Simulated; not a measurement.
# SiPH₂ (quartet): one geometry, many settings

What do other methods and options give for SiPH₂ (quartet) at this geometry, and how long do they take?

Program: an electronic-structure code, Gaussian basis. Level of theory: the settings change from run to run. These are calculated values, not measurements.

21 further runs of the same task are left out: 2 for a known fault of the program, 4 that didn't finish, 15 set aside as unsound or not needed.

## Step 1: The system

The geometry is a PBE0/def2-TZVP stationary point (not a proven minimum) of the parent state, kept for this charge and spin.

4 atoms, charge 0, spin multiplicity 4.

Atoms are counted from 1 here; the program's logs count them from 0.

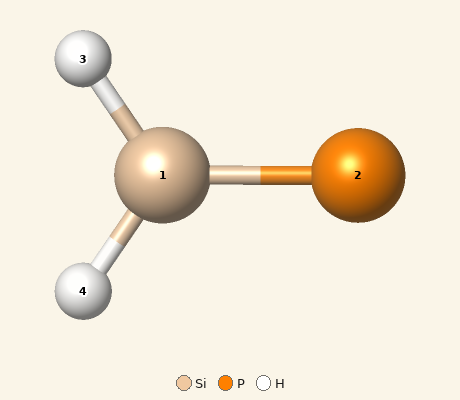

The structure; silicon light orange, phosphorus orange, hydrogen white; atoms are numbered from 1 in the order of the file.

Geometry (Å):

```xyz
4
charge 0, multiplicity 4
Si    0.00000    0.00000    1.01667
P     0.00000    0.00000   -1.04239
H     0.00000    1.22799    1.85180
H     0.00000   -1.22799    1.85180
```

## Step 2: CCSD on ROHF/cc-pVDZ

Input file in.yaml:

```yaml
crystal:
  periodic: [false, false, false]
  atoms:
    - {symbol: Si, position_ang: [0.000000, 0.000000, 1.016675]}
    - {symbol: P, position_ang: [0.000000, 0.000000, -1.042393]}
    - {symbol: H, position_ang: [0.000000, 1.227985, 1.851803]}
    - {symbol: H, position_ang: [0.000000, -1.227985, 1.851803]}
basis:
  gaussian: {orbitals: cc-pVDZ, point_charges: [{charge: -0.50, position_ang: [4.072, -0.242, -0.654]}]}
magnetization: {spin_polarized: false, initial_magnetization: 3}
correlation: {method: ccsd, electrons: valence}
accuracy: high
output: {forces: true}
```

On the command line:

```bash
$ dft run in.yaml --threads 1 --pin off --events-out ev --progress --plain --max-ram 2393MiB
```

What it wrote:

```text
Functional definition: HF
  name "HF"
  cite "Fock, Z. Phys. 61, 126 (1930) doi:10.1007/BF01340294"
  parent pbe
  exchange = exact_x
  correlation = 0
981 factors; integrals over basis functions are off by at most 3.1e-9 eV
mean field evaluation 1: about -17162.0606 eV, gradient 9.9e0 eV
mean field evaluation 2: about -17162.0693 eV, gradient 9.9e0 eV
mean field evaluation 4: about -17162.8764 eV, gradient 9.1e-1 eV
mean field evaluation 8: about -17162.8830 eV, gradient 1.9e-3 eV
mean field evaluation 16: about -17162.8059 eV, gradient 2.9e0 eV
mean field evaluation 32: about -17160.5562 eV, gradient 5.5e-3 eV
mean field evaluation 64: about -17159.4003 eV, gradient 1.3e0 eV
mean field -17162.88303895 eV, -630.7243182614 hartree, gradient 3.1e-8 eV, S^2 3.750000; 3 other end points of the search recorded, 0 dependent functions left out
mean field evaluation 96: about -17163.1204 eV, gradient 1.7e-1 eV
determinant -17162.88303895 eV, -630.7243182614 hartree, with singles and doubles -17168.50864163 eV, -630.9310553468 hartree
determinant -17160.55626397 eV, -630.6388108580 hartree, with singles and doubles -17166.39666812 eV, -630.8534417517 hartree
determinant -17160.32790152 eV, -630.6304186928 hartree, with singles and doubles -17165.99725632 eV, -630.8387636389 hartree
determinant -17159.40223032 eV, -630.5964009035 hartree, with singles and doubles -17165.34708551 eV, -630.8148703024 hartree
10 core orbitals not correlated: weight in the atoms' cores, before any rotation towards them, 1.000 or more for the frozen orbitals, at most 0.000 for the correlated occupied ones
reference -17162.88303895 eV, -630.7243182614 hartree; 7, 4 occupied and 29, 32 virtual orbitals, 981 factors
second order -4.47954622 eV of doubles, -0.13107455 eV of singles
cycle   1  -5.62571889 eV  change   -1.2e-4 eV  update   6.4e-4
cycle   2  -5.62579335 eV  change   -7.4e-5 eV  update   4.9e-4
cycle   3  -5.62576133 eV  change    3.2e-5 eV  update   2.6e-4
cycle   4  -5.62574953 eV  change    1.2e-5 eV  update   1.5e-4
cycle   5  -5.62587777 eV  change   -1.3e-4 eV  update   6.3e-5
cycle   6  -5.62586564 eV  change    1.2e-5 eV  update   2.9e-5
cycle   7  -5.62583042 eV  change    3.5e-5 eV  update   1.2e-5
cycle   8  -5.62582511 eV  change    5.3e-6 eV  update   4.1e-6
cycle   9  -5.62582864 eV  change   -3.5e-6 eV  update   2.0e-6
cycle  10  -5.62583008 eV  change   -1.4e-6 eV  update   8.0e-7
cycle  11  -5.62582994 eV  change    1.4e-7 eV  update   3.4e-7
cycle  12  -5.62582978 eV  change    1.6e-7 eV  update   1.1e-7
cycle  13  -5.62582977 eV  change    1.2e-8 eV  update   5.3e-8
cycle  14  -5.62582979 eV  change   -2.6e-8 eV  update   3.7e-8
cycle  15  -5.62582981 eV  change   -1.9e-8 eV  update   2.8e-8
cycle  16  -5.62582982 eV  change   -5.0e-9 eV  update   2.2e-8
cycle  17  -5.62582982 eV  change   -2.9e-9 eV  update   7.4e-8
cycle  18  -5.62582983 eV  change   -9.5e-9 eV  update   2.4e-8
cycle  19  -5.62582983 eV  change   -2.6e-9 eV  update   8.7e-9
cycle  20  -5.62582983 eV  change   9.3e-10 eV  update   4.7e-9
cycle  21  -5.62582983 eV  change    1.6e-9 eV  update   2.2e-9
cycle  22  -5.62582983 eV  change   6.6e-10 eV  update  8.1e-10
the calculation of the forces begins
Total energy: -17168.50886878 eV, -630.9310636943 hartree
Atom 0 at     0.000000     0.000000     1.016675 Å, force    -0.141402    -0.010804     5.247078 eV/Å
Atom 1 at     0.000000     0.000000    -1.042393 Å, force     0.074113     0.001398    -5.001747 eV/Å
Atom 2 at     0.000000     1.227985     1.851803 Å, force     0.055550     0.111480    -0.124614 eV/Å
Atom 3 at     0.000000    -1.227985     1.851803 Å, force     0.057003    -0.104326    -0.124895 eV/Å
Dipole moment:     0.119478    -0.006739    -0.056576 e Å
```

Wall time 9 s (1 thread of Arm Neoverse V1, shared host).

From the report: correlation -5.6258 eV; T1 0.020; largest double amplitude 0.04.

## Step 3: NEVPT4(SD)(11,7)/6-31G

Input file in.yaml:

```yaml
crystal:
  periodic: [false, false, false]
  atoms:
    - {symbol: Si, position_ang: [0.000000, 0.000000, 1.016675]}
    - {symbol: P, position_ang: [0.000000, 0.000000, -1.042393]}
    - {symbol: H, position_ang: [0.000000, 1.227985, 1.851803]}
    - {symbol: H, position_ang: [0.000000, -1.227985, 1.851803]}
basis:
  gaussian: {orbitals: 6-31G}
magnetization: {spin_polarized: false, initial_magnetization: 3}
correlation: {method: fic_nevpt4_sd, electrons: outside_noble_gas, active_space: {window: {electrons: 11, orbitals: 7}, states: [{multiplicity: 4, weights: [1, 1, 1, 0.5]}], root: 3}}
```

The command is unchanged.

What it wrote:

```text
Functional definition: HF
  name "HF"
  cite "Fock, Z. Phys. 61, 126 (1930) doi:10.1007/BF01340294"
  parent pbe
  exchange = exact_x
  correlation = 0
619 factors; integrals over basis functions are off by at most 4.0e-8 eV
mean field evaluation 1: about -17159.6513 eV, gradient 8.5e0 eV
mean field evaluation 2: about -17159.6556 eV, gradient 8.5e0 eV
mean field evaluation 4: about -17160.3251 eV, gradient 5.1e-1 eV
mean field evaluation 8: about -17160.3279 eV, gradient 4.0e-6 eV
mean field -17160.32787972 eV, -630.6304178916 hartree, gradient 1.2e-6 eV, S^2 3.750000; 0 other end points of the search recorded, 0 dependent functions left out
reference -17160.32787972 eV, -630.6304178916 hartree; 17, 14 occupied and 13, 16 virtual orbitals, 619 factors
state -17160.31044163 eV, -630.6297770538 hartree
state -17158.25753664 eV, -630.5543341867 hartree
state -17157.75869511 eV, -630.5360020989 hartree
state -17154.34675780 eV, -630.4106157152 hartree
state -17160.31044163 eV, -630.6297770538 hartree; corrected -17162.71749001 eV, -630.7182344503 hartree
state -17158.25753664 eV, -630.5543341867 hartree; corrected -17160.82002837 eV, -630.6485040208 hartree
state -17157.75869511 eV, -630.5360020989 hartree; corrected -17160.22420350 eV, -630.6266078608 hartree
state -17154.34675780 eV, -630.4106157152 hartree; corrected -17157.66590034 eV, -630.5325919538 hartree
Total energy: -17157.66590034 eV, -630.5325919538 hartree
```

It took 1.5 s on 1 thread of Arm Neoverse V1, shared host.

From the report: 8 determinants; active occupations (of the averaged states) 2.00, 2.00, 1.86, 1.43, 1.39, 1.29, 1.04.

## Step 4: BCCD on ROHF/cc-pVDZ

Input file in.yaml:

```yaml
crystal:
  periodic: [false, false, false]
  atoms:
    - {symbol: Si, position_ang: [0.000000, 0.000000, 1.016675]}
    - {symbol: P, position_ang: [0.000000, 0.000000, -1.042393]}
    - {symbol: H, position_ang: [0.000000, 1.227985, 1.851803]}
    - {symbol: H, position_ang: [0.000000, -1.227985, 1.851803]}
basis:
  gaussian: {orbitals: cc-pVDZ}
magnetization: {spin_polarized: false, initial_magnetization: 3}
correlation: {method: bccd, electrons: outside_noble_gas}
```

Launched as before.

What it wrote:

```text
Functional definition: HF
  name "HF"
  cite "Fock, Z. Phys. 61, 126 (1930) doi:10.1007/BF01340294"
  parent pbe
  exchange = exact_x
  correlation = 0
461 factors; integrals over basis functions are off by at most 1.3e-3 eV
mean field evaluation 1: about -17162.0245 eV, gradient 9.7e0 eV
mean field evaluation 2: about -17162.0280 eV, gradient 9.7e0 eV
mean field evaluation 4: about -17162.8205 eV, gradient 8.3e-1 eV
mean field evaluation 8: about -17162.8244 eV, gradient 1.8e-4 eV
mean field evaluation 16: about -17162.8244 eV, gradient 6.9e-7 eV
mean field evaluation 32: about -17160.2802 eV, gradient 2.0e-1 eV
mean field evaluation 64: about -17160.2814 eV, gradient 1.6e-4 eV
mean field -17162.82440019 eV, -630.7221633268 hartree, gradient 6.9e-7 eV, S^2 3.750000; 2 other end points of the search recorded, 0 dependent functions left out
determinant -17162.82440019 eV, -630.7221633268 hartree, with singles and doubles -17168.45656897 eV, -630.9291417119 hartree
determinant -17160.62413654 eV, -630.6413051292 hartree, with singles and doubles -17166.45994170 eV, -630.8557670131 hartree
determinant -17160.28142297 eV, -630.6287106377 hartree, with singles and doubles -17165.95540981 eV, -630.8372258082 hartree
10 core orbitals not correlated: weight in the atoms' cores, before any rotation towards them, 1.000 or more for the frozen orbitals, at most 0.000 for the correlated occupied ones
reference -17162.82440019 eV, -630.7221633268 hartree; 7, 4 occupied and 29, 32 virtual orbitals, 461 factors
second order -4.48655205 eV of doubles, -0.13133074 eV of singles
cycle   1  -5.63450733 eV  change   -2.3e-3 eV  update   3.4e-3
cycle   2  -5.63303158 eV  change    1.5e-3 eV  update   1.0e-3
cycle   3  -5.63210380 eV  change    9.3e-4 eV  update   5.1e-4
cycle   4  -5.63199013 eV  change    1.1e-4 eV  update   1.4e-4
cycle   5  -5.63198143 eV  change    8.7e-6 eV  update   4.8e-5
cycle   6  -5.63197976 eV  change    1.7e-6 eV  update   1.6e-5
cycle   7  -5.63197910 eV  change    6.5e-7 eV  update   6.0e-6
Total energy: -17168.45637929 eV, -630.9291347413 hartree
```

Run time: 1.8 s. Hardware: 1 thread of Arm Neoverse V1, shared host.

From the report: correlation -5.6320 eV; largest double amplitude 0.04.

## Step 5: CCSD on UHF/cc-pVDZ

Edit in.yaml of step 4 so:

```diff
@@ -8,4 +8,5 @@
 basis:
-  gaussian: {orbitals: cc-pVDZ}
-magnetization: {spin_polarized: false, initial_magnetization: 3}
-correlation: {method: bccd, electrons: outside_noble_gas}
+  gaussian: {orbitals: cc-pVDZ, point_charges: [{charge: 1.00, position_ang: [4.078, 0.293, 0.901]}]}
+magnetization: {spin_polarized: true, initial_magnetization: 3}
+correlation: {method: ccsd, electrons: outside_noble_gas, diis_vectors: 1}
+output: {forces: true}
```

The command is unchanged.

What it wrote:

```text
Functional definition: HF
  name "HF"
  cite "Fock, Z. Phys. 61, 126 (1930) doi:10.1007/BF01340294"
  parent pbe
  exchange = exact_x
  correlation = 0
461 factors; integrals over basis functions are off by at most 1.3e-3 eV
mean field evaluation 1: about -17162.2244 eV, gradient 8.2e0 eV
mean field evaluation 2: about -17162.2284 eV, gradient 8.2e0 eV
mean field evaluation 4: about -17163.1544 eV, gradient 1.0e0 eV
mean field evaluation 8: about -17163.1820 eV, gradient 4.4e-3 eV
mean field evaluation 16: about -17163.1766 eV, gradient 1.8e-1 eV
mean field evaluation 32: about -17161.1938 eV, gradient 1.4e-3 eV
mean field evaluation 64: about -17161.1938 eV, gradient 1.3e-2 eV
mean field -17163.18199840 eV, -630.7353048187 hartree, gradient 9.4e-6 eV, S^2 3.782194; 2 other end points of the search recorded, 0 dependent functions left out
determinant -17163.18199840 eV, -630.7353048187 hartree, with singles and doubles -17168.58367041 eV, -630.9338126037 hartree
determinant -17161.19382549 eV, -630.6622408120 hartree, with singles and doubles -17166.81298019 eV, -630.8687409384 hartree
determinant -17160.62392372 eV, -630.6412973082 hartree, with singles and doubles -17166.07115037 eV, -630.8414791950 hartree
10 core orbitals not correlated: weight in the atoms' cores, before any rotation towards them, 1.000 or more for the frozen orbitals, at most 0.000 for the correlated occupied ones
reference -17163.18199840 eV, -630.7353048187 hartree; 7, 4 occupied and 29, 32 virtual orbitals, 461 factors
second order -4.33604234 eV of doubles, -0.00000000 eV of singles
cycle   1  -5.40170566 eV  change   -3.4e-5 eV  update   6.9e-4
cycle   2  -5.40175164 eV  change   -4.6e-5 eV  update   5.3e-4
cycle   3  -5.40170863 eV  change    4.3e-5 eV  update   2.8e-4
cycle   4  -5.40173332 eV  change   -2.5e-5 eV  update   1.9e-4
cycle   5  -5.40180988 eV  change   -7.7e-5 eV  update   1.2e-4
cycle   6  -5.40184819 eV  change   -3.8e-5 eV  update   7.7e-5
cycle   7  -5.40185362 eV  change   -5.4e-6 eV  update   4.5e-5
cycle   8  -5.40183683 eV  change    1.7e-5 eV  update   2.5e-5
cycle   9  -5.40182662 eV  change    1.0e-5 eV  update   1.5e-5
cycle  10  -5.40182036 eV  change    6.3e-6 eV  update   9.5e-6
cycle  11  -5.40181796 eV  change    2.4e-6 eV  update   6.9e-6
cycle  12  -5.40181650 eV  change    1.5e-6 eV  update   5.1e-6
cycle  13  -5.40181664 eV  change   -1.4e-7 eV  update   3.8e-6
cycle  14  -5.40181649 eV  change    1.5e-7 eV  update   2.7e-6
cycle  15  -5.40181685 eV  change   -3.7e-7 eV  update   1.8e-6
cycle  16  -5.40181688 eV  change   -3.1e-8 eV  update   1.1e-6
cycle  17  -5.40181707 eV  change   -1.8e-7 eV  update   6.0e-7
the calculation of the forces begins
Total energy: -17168.58381547 eV, -630.9338179344 hartree
Atom 0 at     0.000000     0.000000     1.016675 Å, force     0.638533    -0.011193     5.367041 eV/Å
Atom 1 at     0.000000     0.000000    -1.042393 Å, force    -0.205582     0.002027    -5.144179 eV/Å
Atom 2 at     0.000000     1.227985     1.851803 Å, force    -0.153669     0.129062    -0.134033 eV/Å
Atom 3 at     0.000000    -1.227985     1.851803 Å, force    -0.144964    -0.107625    -0.135284 eV/Å
Dipole moment:    -0.265315    -0.017695    -0.078284 e Å
```

Run time: 3.3 s. Hardware: 1 thread of Arm Neoverse V1, shared host.

From the report: ⟨S²⟩ of the determinant 3.782 (pure quartet: 3.75); correlation -5.4018 eV; T1 0.017; largest double amplitude 0.04.

## Step 6: CCSDT on UHF/cc-pVDZ

Edit in.yaml of step 5 so:

```diff
@@ -8,5 +8,5 @@
 basis:
-  gaussian: {orbitals: cc-pVDZ, point_charges: [{charge: 1.00, position_ang: [4.078, 0.293, 0.901]}]}
+  gaussian: {orbitals: cc-pVDZ}
 magnetization: {spin_polarized: true, initial_magnetization: 3}
-correlation: {method: ccsd, electrons: outside_noble_gas, diis_vectors: 1}
+correlation: {method: ccsdt, electrons: outside_noble_gas}
 output: {forces: true}
```

Launched as before.

What it wrote:

```text
Functional definition: HF
  name "HF"
  cite "Fock, Z. Phys. 61, 126 (1930) doi:10.1007/BF01340294"
  parent pbe
  exchange = exact_x
  correlation = 0
866 factors; integrals over basis functions are off by at most 1.5e-7 eV
mean field evaluation 1: about -17162.1321 eV, gradient 8.0e0 eV
mean field evaluation 2: about -17162.1353 eV, gradient 8.0e0 eV
mean field evaluation 4: about -17163.0394 eV, gradient 9.8e-1 eV
mean field evaluation 8: about -17163.0629 eV, gradient 9.8e-4 eV
mean field evaluation 16: about -17163.0587 eV, gradient 1.7e-1 eV
mean field evaluation 32: about -17160.4763 eV, gradient 1.3e0 eV
mean field evaluation 64: about -17160.5108 eV, gradient 3.9e-3 eV
mean field -17163.06291528 eV, -630.7309285946 hartree, gradient 1.8e-6 eV, S^2 3.783509; 2 other end points of the search recorded, 0 dependent functions left out
determinant -17163.06291528 eV, -630.7309285946 hartree, with singles and doubles -17168.46200423 eV, -630.9293414540 hartree
determinant -17160.84524281 eV, -630.6494306348 hartree, with singles and doubles -17166.46524640 eV, -630.8559619570 hartree
determinant -17160.51076841 eV, -630.6371389272 hartree, with singles and doubles -17165.96016917 eV, -630.8374007114 hartree
10 core orbitals not correlated: weight in the atoms' cores, before any rotation towards them, 1.000 or more for the frozen orbitals, at most 0.000 for the correlated occupied ones
reference -17163.06291528 eV, -630.7309285946 hartree; 7, 4 occupied and 29, 32 virtual orbitals, 866 factors
second order -4.33198398 eV of doubles, -0.00000000 eV of singles
cycle   1  -5.09298595 eV  change   -7.6e-1 eV  update   7.6e-2
cycle   2  -5.51597545 eV  change   -4.2e-1 eV  update   3.4e-2
cycle   3  -5.56247897 eV  change   -4.7e-2 eV  update   1.4e-2
cycle   4  -5.56790084 eV  change   -5.4e-3 eV  update   7.2e-3
cycle   5  -5.57018100 eV  change   -2.3e-3 eV  update   3.3e-3
cycle   6  -5.56949171 eV  change    6.9e-4 eV  update   1.8e-3
cycle   7  -5.57017175 eV  change   -6.8e-4 eV  update   8.7e-4
cycle   8  -5.57095979 eV  change   -7.9e-4 eV  update   4.3e-4
cycle   9  -5.57070193 eV  change    2.6e-4 eV  update   2.0e-4
cycle  10  -5.57058333 eV  change    1.2e-4 eV  update   9.7e-5
cycle  11  -5.57065430 eV  change   -7.1e-5 eV  update   4.6e-5
cycle  12  -5.57069002 eV  change   -3.6e-5 eV  update   2.3e-5
cycle  13  -5.57069929 eV  change   -9.3e-6 eV  update   1.0e-5
cycle  14  -5.57068718 eV  change    1.2e-5 eV  update   5.1e-6
cycle  15  -5.57068094 eV  change    6.2e-6 eV  update   2.1e-6
cycle  16  -5.57068187 eV  change   -9.3e-7 eV  update   9.2e-7
cycle  17  -5.57068267 eV  change   -8.0e-7 eV  update   4.4e-7
the calculation of the forces begins
Total energy: -17168.63359795 eV, -630.9356474069 hartree
Atom 0 at     0.000000     0.000000     1.016675 Å, force     0.000000    -0.000000     5.321513 eV/Å
Atom 1 at     0.000000     0.000000    -1.042393 Å, force    -0.000000     0.000000    -5.086314 eV/Å
Atom 2 at     0.000000     1.227985     1.851803 Å, force    -0.000000     0.144033    -0.117600 eV/Å
Atom 3 at     0.000000    -1.227985     1.851803 Å, force    -0.000000    -0.144033    -0.117600 eV/Å
Dipole moment:     0.000000     0.000000    -0.022939 e Å
```

Run time: 87 s. Hardware: 1 thread of Arm Neoverse V1, shared host; peak memory 1 GiB.

From the report: ⟨S²⟩ of the determinant 3.784 (pure quartet: 3.75); correlation -5.5707 eV; T1 0.017; largest double amplitude 0.05.

## Step 7: The runs in one table

Where basis and cores are those of an earlier UCCSDT(Q)/cc-pVDZ run (-17168.6416 eV), and the state is the same kind, the miss against it is given.

| level | correlated | functions | energy (eV) | from UCCSDT(Q) (meV) | time |
| --- | --- | --- | --- | --- | --- |
| CCSD on ROHF/cc-pVDZ (beside a point charge) | valence | 46 | -17168.5089 |  | 9 s |
| NEVPT4(SD)(11,7)/6-31G (excited root 3 of an average) | outside noble gas | 30 | -17157.6659 |  | 1.5 s |
| BCCD on ROHF/cc-pVDZ | outside noble gas | 46 | -17168.4564 | 185.2 | 1.8 s |
| CCSD on UHF/cc-pVDZ (beside a point charge) | outside noble gas | 46 | -17168.5838 |  | 3.3 s |
| CCSDT on UHF/cc-pVDZ | outside noble gas | 46 | -17168.6336 | 8.0 | 87 s |

## Step 8: Outcome

```
quantity                                                         value
    runs                                                             5
quickest  NEVPT4(SD)(11,7)/6-31G (excited root 3 of an average), 1.5 s
 slowest                                    CCSDT on UHF/cc-pVDZ, 87 s
```

**Reading.** Total energies in different bases, with other cores or another treatment of relativity can't be set against each other. CCSDT on UHF/cc-pVDZ took 56 times as long as NEVPT4(SD)(11,7)/6-31G (excited root 3 of an average); the jobs differ in more than the method. Among the correlated runs with a miss given, it spans +8 to +185 meV.
